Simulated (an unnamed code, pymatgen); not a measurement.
**How much do settings move the PBEsol cell of LaSi3Ir?**

A determination of LaSi3Ir (Materials Research Bulletin 19 115 1984; from the Crystallography Open Database) has the symmetry I4mm by its coordinates and, in the standard setting, a = 4.2780 Å, c = 9.8300 Å; the temperature isn't stated. Of 1 other database entry left by a screen for date, conditions and known doubts (one for each paper, copies merged, outliers from papers on other subjects dropped), 1 agrees within 0.3 % on the edges; its volume differs by +0.3 %. An edge of 4.2784 Å at 300 K is reported in arxiv:1407.6680. The calculations give a static lattice, without the thermal and zero-point expansion that the measured cell holds, so a cell somewhat smaller than measured can be the better one. Before PBEsol is judged against this, how far do numerical settings move its result?

Method: plane-wave DFT, scalar-relativistic, without spin-orbit coupling; levels PBEsol, program as each step says, in the unnamed code.

### 1. The starting structure

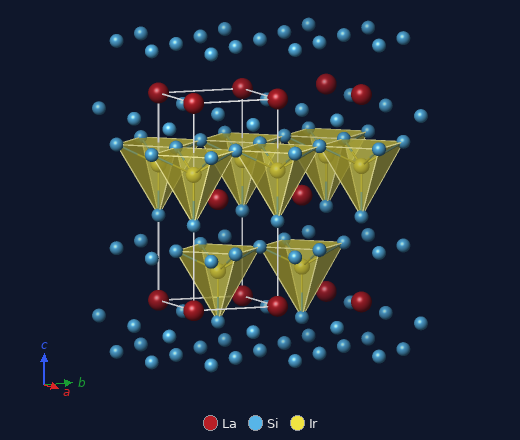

The starting structure, seen slightly off an axis (lanthanum red, silicon blue, iridium yellow). 1×2×1 cells are drawn. This picture shows the conventional cell, with its axes. Some periodic images of atoms are drawn too.

### 2. PBEsol, the base run

The work starts with PBEsol at the base settings of this series. The cutoff is 420 eV.

input.yaml reads:

```yaml
crystal:
  lattice:
    - [-2.139, 2.139, 4.915]
    - [2.139, -2.139, 4.915]
    - [2.139, 2.139, -4.915]
  atoms:
    - { symbol: La, position: [0.0, 0.0, 0.0] }
    - { symbol: Si, position: [0.7615, 0.2615, 0.5] }
    - { symbol: Si, position: [0.2615, 0.7615, 0.5] }
    - { symbol: Si, position: [0.4112, 0.4112, 0.0] }
    - { symbol: Ir, position: [0.6553, 0.6553, 0.0] }
kpoints:
  mp_grid: { grid: [11, 11, 11] }
scf:
  occupations: { method: fermi_dirac, width: 0.05 }
hamiltonian:
  xc: pbesol
  pseudopotentials: { kind: paw, paw: { folder: soft_1 }, xc_functional: pbe }
relax:
  f_tol: 0.01
  max_steps: 60
  cell: { stress_tol: 0.02 }
output:
  forces: true
  stress: true
  write_density: true
  write_potential: true
  elf: true
  volumetric_format: npy
```

On the command line:

```console
dft run input.yaml --threads 4 --pin off --max-ram 10240MiB --backend cpu --events-out ev --progress --plain --runs-dir out
```

Numbers of over 12 decimals in the logs are rounded to 6 here.

What it wrote:

```text
Engine: dft, x86_64-unknown-linux-gnu
Pseudopotentials: kind: paw
Pseudopotential: La, paw, valence charge 11, recommended cutoff 420 eV (normal), soft_1/La.paw
Pseudopotential: Si, paw, valence charge 4, recommended cutoff 420 eV (normal), soft_1/Si.paw
Pseudopotential: Ir, paw, valence charge 17, recommended cutoff 420 eV (normal), soft_1/Ir.paw
Functional definition: PBEsol
  exchange = pbesol_x
  correlation = pbesol_c
Crystal: 5 atoms, lattice volume = 89.951 Å³
Basis set: ecut = 420 eV, 1753 PW (Γ), exchange–correlation on 80×80×80 points (8 copies of the dense FFT grid, shifted against one another)
Bands: 25, of which v1, the nominal top of the filled ones, is band 20 counted from 1 (19 counted from 0)
Symmetry: 8 space group operations
Space group: I4mm (ITA 107), of the structure as read, at distance tolerance 4.5e-5 Å
k-points: 126 of 1331 (time reversal used)
Non-local potential: La, projectors of the file, l = 0: 3, l = 1: 2, l = 2: 2, l = 3: 3
Non-local potential: Si, projectors of the file, l = 0: 2, l = 1: 2, l = 2: 1
Non-local potential: Ir, projectors of the file, l = 0: 3, l = 1: 2, l = 2: 2, l = 3: 1
PAW form: soft (Blöchl's): semilocal exchange-correlation on the pseudo side does not see the compensation charge
PAW frozen core: La, regenerated for the run's functional, and the local potential with it (the file was generated under x = pbe(κ = 0.804, μ = 0.219515), c = pbe(β = 0.066725))
PAW frozen core: Si, regenerated for the run's functional, and the local potential with it (the file was generated under x = pbe(κ = 0.804, μ = 0.219515), c = pbe(β = 0.066725))
PAW frozen core: Ir, regenerated for the run's functional, and the local potential with it (the file was generated under x = pbe(κ = 0.804, μ = 0.219515), c = pbe(β = 0.066725))
PAW one-centre angular grid: La, 590 points (default); XC on 64 Gauss nodes
PAW one-centre angular grid: Si, 110 points (default); XC on 64 Gauss nodes
PAW one-centre angular grid: Ir, 590 points (default); XC on 64 Gauss nodes
Initial density: superposition of atomic densities (chi_scale 0.1, normalization cell, long waves kept (reshape's long-wave potential 0.00 eV rms))
Initial wavefunctions: pseudopotential atomic-orbital guess
Functional: x = pbesol(κ = 0.804, μ = 0.123457), c = pbesol(β = 0.046)
SCF iter   1: F=—  HF=-19833.046608 eV  |F-HF|=—  |Δ(HF+E_count)|=         —  Δρ=8.49e-2  dr2=1.36e1  ethr=3.10e-3  ⟨swp⟩=6.1  Hψ=14539  notcnv=0
preconditioner: auto → Kerker (q_TF=auto, 2.384 Å⁻¹)  [metal: Δε(μ)=0.023 eV  Ē_g=7.607 eV  σ=0.050 eV  W_gap=0.12  n_scr=14 (ndim 8)  ℏωp=21.4 eV  f_vac=0.000  D(μ)=2.00/eV (n_scr^D=10)]
SCF iter   2: F=—  HF=-19831.204347 eV  |F-HF|=—  |Δ(HF+E_count)|=    1.84e0  Δρ=2.65e-2  dr2=1.06e0  ethr=3.10e-3  ⟨swp⟩=5.6  Hψ=9707  notcnv=0
SCF iter   3: F=—  HF=-19831.058252 eV  |F-HF|=—  |Δ(HF+E_count)|=   1.46e-1  Δρ=1.50e-2  dr2=3.16e-1  ethr=2.64e-3  ⟨swp⟩=3.5  Hψ=4945  notcnv=0  defer=6
SCF iter   4: F=—  HF=-19830.973333 eV  |F-HF|=—  |Δ(HF+E_count)|=   8.49e-2  Δρ=3.88e-3  dr2=2.82e-2  ethr=7.91e-4  ⟨swp⟩=4.3  Hψ=6739  notcnv=0  defer=17
SCF iter   5: F=—  HF=-19830.968962 eV  |F-HF|=—  |Δ(HF+E_count)|=   4.37e-3  Δρ=1.67e-3  dr2=4.95e-3  ethr=7.04e-5  ⟨swp⟩=4.3  Hψ=5758  notcnv=0  defer=19
SCF iter   6: F=—  HF=-19830.968131 eV  |F-HF|=—  |Δ(HF+E_count)|=   8.31e-4  Δρ=3.56e-4  dr2=1.95e-4  ethr=1.24e-5  ⟨swp⟩=3.0  Hψ=5709  notcnv=0  defer=17
SCF iter   7: F=—  HF=-19830.968101 eV  |F-HF|=—  |Δ(HF+E_count)|=   2.97e-5  Δρ=9.03e-5  dr2=1.07e-5  ethr=4.87e-7  ⟨swp⟩=2.1  Hψ=4990  notcnv=0  defer=17
SCF iter   8: F=—  HF=-19830.968094 eV  |F-HF|=—  |Δ(HF+E_count)|=   6.95e-6  Δρ=3.54e-5  dr2=2.47e-6  ethr=2.67e-8  ⟨swp⟩=2.0  Hψ=5097  notcnv=0  defer=15
SCF iter   9: F=-19830.968093 eV  HF=-19830.968094 eV  |F-HF|=8.70e-8  |Δ(HF+E_count)|=   4.48e-7  Δρ=6.71e-6  dr2=9.41e-8  ethr=2.50e-10  ⟨swp⟩=8.5  Hψ=24345  notcnv=0
SCF 1 converged in 9 iterations: F = -19830.968093 eV  dr2 = 9.41e-8
  greatest PAW one-centre occupation: 1.000 electrons in one spin orbital (limit 2), on the Ir atom at site 4 (counted from 0), in its partial waves of l = 0
relax step   1: F+E_penalty+E_count = -19830.96809350 eV  Δ(F+E_penalty+E_count) = +0.000e0 eV  max|allowed force component| = 3.136e-1 eV/Å  Δτ_max = 0.0000 Å  P = -1.617 GPa  Ω = 89.951 Å³  (9 SCF iters, dr2 threshold 1.00e-7 eV, accepted)
[...]
relax step   2: F+E_penalty+E_count = -19830.97737328 eV  Δ(F+E_penalty+E_count) = -9.280e-3 eV  max|allowed force component| = 1.252e-1 eV/Å  Δτ_max = 0.0254 Å  P = +0.766 GPa  Ω = 88.369 Å³  energy of the carried Pulay correction = +1.592e-4 eV  (6 SCF iters, dr2 threshold 5.00e-7 eV, accepted)
[...]
relax step   3: F+E_penalty+E_count = -19830.97921037 eV  Δ(F+E_penalty+E_count) = -1.837e-3 eV  max|allowed force component| = 3.439e-2 eV/Å  Δτ_max = 0.0151 Å  P = +0.069 GPa  Ω = 88.763 Å³  energy of the carried Pulay correction = +1.193e-4 eV  (5 SCF iters, dr2 threshold 5.00e-7 eV, accepted)
[...]
relax step   4: F+E_penalty+E_count = -19830.97935243 eV  Δ(F+E_penalty+E_count) = -1.421e-4 eV  max|allowed force component| = 1.119e-2 eV/Å  Δτ_max = 0.0039 Å  P = -0.059 GPa  Ω = 88.854 Å³  energy of the carried Pulay correction = +1.102e-4 eV  (5 SCF iters, dr2 threshold 7.53e-8 eV, accepted)
[...]
relax step   5: F+E_penalty+E_count = -19830.97937329 eV  Δ(F+E_penalty+E_count) = -2.086e-5 eV  max|allowed force component| = 1.895e-3 eV/Å  Δτ_max = 0.0008 Å  P = -0.001 GPa  Ω = 88.825 Å³  energy of the carried Pulay correction = +1.130e-4 eV  (5 SCF iters, dr2 threshold 1.45e-8 eV, accepted)
[...]
relax step   6: F+E_penalty+E_count = -19830.97925940 eV  Δ(F+E_penalty+E_count) = +1.139e-4 eV  max|allowed force component| = 1.886e-3 eV/Å  Δτ_max = 0.0000 Å  P = -0.001 GPa  Ω = 88.825 Å³  stress off target by 2.09e-3 GPa  SCF on the basis re-selected at this cell (its energy is not comparable with the rows above)  (5 SCF iters)
basis re-selected at this cell: Δ(F+E_penalty+E_count) = +1.139e-4 eV, ΔP = +0.000 GPa vs the last step (what re-selecting the basis moved, of the pressure what is left beyond the Pulay correction that the steps carried, after the strain that the cell walked since its last selection, with what the two solves' SCF thresholds leave and, on support functions, any second-order correction that the steps lacked; it is no m [...]
SCF converged after 5 iterations
Free energy (F): -19830.979259 eV
Harris-Foulkes:  -19830.979259 eV  (|F-HF|=7.28e-12)
Internal energy: -19830.966024 eV  (E = F + TS)
E sigma→0 (E₀):  -19830.972642 eV
Entropy (-TS):   -0.013235 eV (-2.647 meV/atom)
Fermi energy:    13.616153 eV
--- Per-component energies (eV) ---
  E_band       = -204.936202
  E_kinetic    = 855.875730
  E_local      = -2493.172626  (includes V_loc(G=0)·N_el)
  E_nonlocal   = 348.908768
  E_hartree    = 998.710104
  E_xc         = -544.008422
  E_vxc        = -551.542347  (∫ρ·V_xc dr)
  E_paw        = -15952.129167  (= ΣΔE_a)
  E_vpaw       = -362.426325  (= ΣTr[D̂ρ^β])
  E_aug_tail   = 0.000479  (compensation charges beyond the density's cutoff)
  E_ewald      = -3045.679958
  E_core_change = 0.529066  (= ΣΔE_core)
  E_smearing   = -0.013235  (= −TS)
  E_closure    = 0.000000  (closes the sum)
  Σ components = -19830.979259   (vs F -19830.979259, Δ=0.00e0)
--- Forces (eV/Å), atoms counted from 1 ---
  atom   1  La    -0.00000000     0.00000000     0.00001362
  atom   2  Si     0.00000000    -0.00000000    -0.00045400
  atom   3  Si    -0.00000000     0.00000000    -0.00045400
  atom   4  Si     0.00000000    -0.00000000     0.00188603
  atom   5  Ir     0.00000000     0.00000000    -0.00099149
  max |Σ_I F_I| component: 1.62e-7 eV/Å
--- Stress (GPa, compression-positive) ---
       -0.000223       0.000000       0.000000
        0.000000      -0.000223       0.000000
        0.000000      -0.000000      -0.002089
  P = ⅓ Tr σ = -0.0008 GPa (-0.008 kbar)
--- Band table (eV; the first three rows and the last of 126) ---
  k-point 0: bands = [... 16 lower, 10.7979, 11.9200, 11.9200, 13.7019, 13.7019, 14.8223, 15.5443, 15.7812, ... 1 higher]
  k-point 1: bands = [... 16 lower, 10.7069, 12.0059, 12.1338, 12.8448, 13.5383, 14.9555, 15.6474, 15.8675, ... 1 higher]
  k-point 2: bands = [... 16 lower, 11.0476, 11.6673, 12.1961, 12.6035, 13.4852, 15.1435, 15.7955, 15.8404, ... 1 higher]
  k-point 125: bands = [... 16 lower, 11.0166, 11.5570, 13.3991, 14.1818, 14.3855, 15.0889, 15.1733, 15.5639, ... 1 higher]
--- Relaxed structure (5 steps of the walk, 5 accepted, 1 SCFs on fresh bases) ---
  F+E_penalty+E_count = -19830.97925940 eV   max|allowed force component| = 1.886e-3 eV/Å   (the final SCF, on the basis selected at the relaxed cell)
  cell:  # Å, volume = 88.8251 Å³
    - [-2.126926, 2.126926, 4.908752]
    - [2.126926, -2.126926, 4.908752]
    - [2.126926, 2.126926, -4.908752]
  atoms:
    - { symbol: La, position: [-0.00135495, -0.00135495, 0] }
    - { symbol: Si, position: [0.762313, 0.262313, 0.500000] }
    - { symbol: Si, position: [0.262313, 0.762313, 0.500000] }
    - { symbol: Si, position: [0.412563, 0.412563, 0] }
    - { symbol: Ir, position: [0.653666, 0.653666, 0] }
```

Elapsed: 36 s, on 4 threads of AMD EPYC 9R14 (Zen 4), shared host; peak memory 0.72 GiB.

The PAW files were generated with PBE; the program regenerates their frozen core and local potential for this functional.

The steps of the relaxation:

```tsv
step	energy less that of the first step (eV)	largest force component (eV/Å)	pressure (GPa)	volume (Å³)
1	0.0000	0.3136	-1.62	89.95
2	-0.0093	0.1252	0.77	88.37
3	-0.0111	0.0344	0.07	88.76
4	-0.0113	0.0112	-0.06	88.85
5	-0.0113	0.0019	0.00	88.83
6*	-0.0112	0.0019	0.00	88.83
```

Relaxation steps marked * repeat the geometry before them on a plane-wave basis chosen anew for their cell, so energy and pressure can jump there.

The run keeps the 8 symmetry operations that it works with, so distortions that break them were not tested.

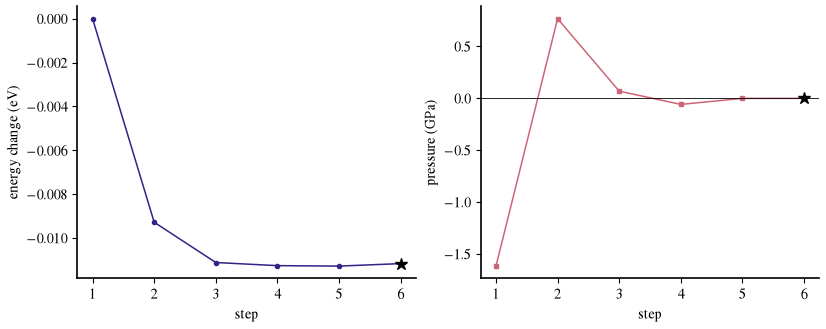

Energy and pressure along the relaxation. Stars mark steps on a basis chosen anew.

```tsv
conventional cell, symmetrised	before	after	change
a (Å)	4.278	4.254	-0.6 %
b (Å)	4.278	4.254	-0.6 %
c (Å)	9.830	9.818	-0.1 %
volume (Å³/atom)	17.99	17.77	-1.3 %
```

The atoms that moved most (Å, as changes of fractional coordinates times the final cell):

```tsv
atom	dx	dy	dz	length
Ir5	0.000	0.000	-0.016	0.016
Si4	0.000	0.000	0.013	0.013
La1	0.000	0.000	-0.013	0.013
Si3	0.000	0.000	0.008	0.008
Si2	0.000	0.000	0.008	0.008
```

Final coordinates:

```
La Si Ir
1.0
    -2.12693    2.12693    4.90875
     2.12693   -2.12693    4.90875
     2.12693    2.12693   -4.90875
La Si Ir
1 3 1
Direct
  0.99865 0.99865 0.00000
  0.76231 0.26231 0.50000
  0.26231 0.76231 0.50000
  0.41256 0.41256 0.00000
  0.65367 0.65367 0.00000
```

Conventional cell: a = 4.2538 Å (-0.56 %), c = 9.8175 Å (-0.13 %); volume 17.765 Å³ an atom.

PBEsol: volume error -1.3 %.

### 3. PBEsol, k-mesh 8×8×8

This run takes the base input with another k-mesh, to see whether the cell has converged in Brillouin-zone sampling.

input.yaml, as its differences from that of step 2:

```diff
@@ -12,3 +12,3 @@
 kpoints:
-  mp_grid: { grid: [11, 11, 11] }
+  mp_grid: { grid: [8, 8, 8] }
 scf:
@@ -25,5 +25 @@
   stress: true
-  write_density: true
-  write_potential: true
-  elf: true
-  volumetric_format: npy
```

What it wrote:

```text
[...]
Crystal: 5 atoms, lattice volume = 89.951 Å³
Basis set: ecut = 420 eV, 1753 PW (Γ), exchange–correlation on 80×80×80 points (8 copies of the dense FFT grid, shifted against one another)
Bands: 25, of which v1, the nominal top of the filled ones, is band 20 counted from 1 (19 counted from 0)
Symmetry: 8 space group operations
[...]
k-points: 59 of 512 (time reversal used)
[...]
cell:  # Å, volume = 88.8285 Å³
    - [-2.127410, 2.127410, 4.906706]
    - [2.127410, -2.127410, 4.906706]
    - [2.127410, 2.127410, -4.906706]
  atoms:
    - { symbol: La, position: [-0.0012451, -0.0012451, 0] }
    - { symbol: Si, position: [0.762413, 0.262413, 0.500000] }
    - { symbol: Si, position: [0.262413, 0.762413, 0.500000] }
    - { symbol: Si, position: [0.412296, 0.412296, 0] }
    - { symbol: Ir, position: [0.653623, 0.653623, 0] }
[key lines of the parts left out:]
SCF converged after 5 iterations
Free energy (F): -19830.979187 eV
Fermi energy:    13.592681 eV
P = ⅓ Tr σ = 0.0016 GPa (0.016 kbar)
```

The job ended after 13 s (4 threads; peak memory 0.61 GiB; 49 s of CPU time).

Conventional cell: a = 4.2548 Å (-0.54 %), c = 9.8134 Å (-0.17 %); volume 17.766 Å³ an atom.

PBEsol, k-mesh 8×8×8: volume error -1.2 %, against -1.3 % for PBEsol; the edges move by 0.04 % at most.

### 4. PBEsol, cutoff 600 eV

This run takes the base input with another plane-wave cutoff. Stress converges more slowly with the basis than energy does, so cells feel a low cutoff first.

input.yaml, as its differences from that of step 3:

```diff
@@ -12,3 +12,3 @@
 kpoints:
-  mp_grid: { grid: [8, 8, 8] }
+  mp_grid: { grid: [11, 11, 11] }
 scf:
@@ -25 +25,3 @@
   stress: true
+basis:
+  ecutwfc: 600
```

What it wrote:

```text
[...]
Crystal: 5 atoms, lattice volume = 89.951 Å³
Basis set: ecut = 600 eV, 2995 PW (Γ), exchange–correlation on 96×96×96 points (8 copies of the dense FFT grid, shifted against one another)
Bands: 25, of which v1, the nominal top of the filled ones, is band 20 counted from 1 (19 counted from 0)
Symmetry: 8 space group operations
[...]
k-points: 126 of 1331 (time reversal used)
[...]
cell:  # Å, volume = 88.8196 Å³
    - [-2.126881, 2.126881, 4.908656]
    - [2.126881, -2.126881, 4.908656]
    - [2.126881, 2.126881, -4.908656]
  atoms:
    - { symbol: La, position: [-0.00135264, -0.00135264, 0] }
    - { symbol: Si, position: [0.762315, 0.262315, 0.500000] }
    - { symbol: Si, position: [0.262315, 0.762315, 0.500000] }
    - { symbol: Si, position: [0.412558, 0.412558, 0] }
    - { symbol: Ir, position: [0.653665, 0.653665, 0] }
[key lines of the parts left out:]
SCF converged after 5 iterations
Free energy (F): -19830.982461 eV
Fermi energy:    13.616899 eV
P = ⅓ Tr σ = -0.0012 GPa (-0.012 kbar)
```

It took 35 s on 4 threads; peak memory 0.92 GiB; 2.2 min of CPU time.

Conventional cell: a = 4.2538 Å (-0.57 %), c = 9.8173 Å (-0.13 %); volume 17.764 Å³ an atom.

PBEsol, cutoff 600 eV: volume error -1.3 %, against -1.3 % for PBEsol; the edges move by 0.00 % at most.

### 5. PBEsol, k-mesh 14×14×14

This run takes the base input with another k-mesh, to see whether the cell has converged in Brillouin-zone sampling.

input.yaml, as its differences from that of step 4:

```diff
@@ -12,3 +12,3 @@
 kpoints:
-  mp_grid: { grid: [11, 11, 11] }
+  mp_grid: { grid: [14, 14, 14] }
 scf:
@@ -25,3 +25 @@
   stress: true
-basis:
-  ecutwfc: 600
```

What it wrote:

```text
[...]
Crystal: 5 atoms, lattice volume = 89.951 Å³
Basis set: ecut = 420 eV, 1753 PW (Γ), exchange–correlation on 80×80×80 points (8 copies of the dense FFT grid, shifted against one another)
Bands: 25, of which v1, the nominal top of the filled ones, is band 20 counted from 1 (19 counted from 0)
Symmetry: 8 space group operations
[...]
k-points: 244 of 2744 (time reversal used)
[...]
cell:  # Å, volume = 88.8175 Å³
    - [-2.127099, 2.127099, 4.907531]
    - [2.127099, -2.127099, 4.907531]
    - [2.127099, 2.127099, -4.907531]
  atoms:
    - { symbol: La, position: [-0.00131012, -0.00131012, 0] }
    - { symbol: Si, position: [0.762347, 0.262347, 0.500000] }
    - { symbol: Si, position: [0.262347, 0.762347, 0.500000] }
    - { symbol: Si, position: [0.412457, 0.412457, 0] }
    - { symbol: Ir, position: [0.653660, 0.653660, 0] }
[key lines of the parts left out:]
SCF converged after 6 iterations
Free energy (F): -19830.978519 eV
Fermi energy:    13.605389 eV
P = ⅓ Tr σ = 0.0015 GPa (0.015 kbar)
```

Run time: 47 s. Hardware: 4 threads; peak memory 0.9 GiB; 3 min of CPU time.

Conventional cell: a = 4.2542 Å (-0.56 %), c = 9.8151 Å (-0.15 %); volume 17.763 Å³ an atom.

PBEsol, k-mesh 14×14×14: volume error -1.3 %, against -1.3 % for PBEsol; the edges move by 0.02 % at most.

### 6. PBEsol, norm-conserving

Norm-conserving potentials replace PAW as a check on the core treatment; they need a much higher cutoff.

input.yaml, as its differences from that of step 5:

```diff
@@ -12,3 +12,3 @@
 kpoints:
-  mp_grid: { grid: [14, 14, 14] }
+  mp_grid: { grid: [11, 11, 11] }
 scf:
@@ -17,3 +17,3 @@
   xc: pbesol
-  pseudopotentials: { kind: paw, paw: { folder: soft_1 }, xc_functional: pbe }
+  pseudopotentials: { kind: nc }
 relax:
```

What it wrote:

```text
[...]
Crystal: 5 atoms, lattice volume = 89.951 Å³
Basis set: ecut = 1496.626244 eV, 11819 PW (Γ), exchange–correlation on 150×150×150 points (8 copies of the dense FFT grid, shifted against one another)
Bands: 25, of which v1, the nominal top of the filled ones, is band 20 counted from 1 (19 counted from 0)
Symmetry: 8 space group operations
[...]
cell:  # Å, volume = 88.7421 Å³
    - [-2.126274, 2.126274, 4.907168]
    - [2.126274, -2.126274, 4.907168]
    - [2.126274, 2.126274, -4.907168]
  atoms:
    - { symbol: La, position: [-0.00130836, -0.00130836, 0] }
    - { symbol: Si, position: [0.762369, 0.262369, 0.500000] }
    - { symbol: Si, position: [0.262369, 0.762369, 0.500000] }
    - { symbol: Si, position: [0.412449, 0.412449, 0] }
    - { symbol: Ir, position: [0.653620, 0.653620, 0] }
[key lines of the parts left out:]
SCF converged after 6 iterations
Free energy (F): -4431.156553 eV
Fermi energy:    13.752970 eV
P = ⅓ Tr σ = -0.0004 GPa (-0.004 kbar)
```

Wall time 2.4 min (4 threads); peak memory 1.8 GiB; 9.6 min of CPU time.

Conventional cell: a = 4.2526 Å (-0.59 %), c = 9.8143 Å (-0.16 %); volume 17.748 Å³ an atom.

PBEsol, norm-conserving: volume error -1.3 %, against -1.3 % for PBEsol; the edges move by 0.03 % at most.

[end of part 1 of 2]

[Logs are printed without paths, hosts, clocks, repeated set-up lines and the standing remarks that a program may print on its own settings, such as how far it seeks lower states.]

[Hosts, paths, dates, database ids (printed as entryN), source tags and the programs' standing remarks are cut or masked in the printed files.]

[Quantum ESPRESSO's closing line is left out.]
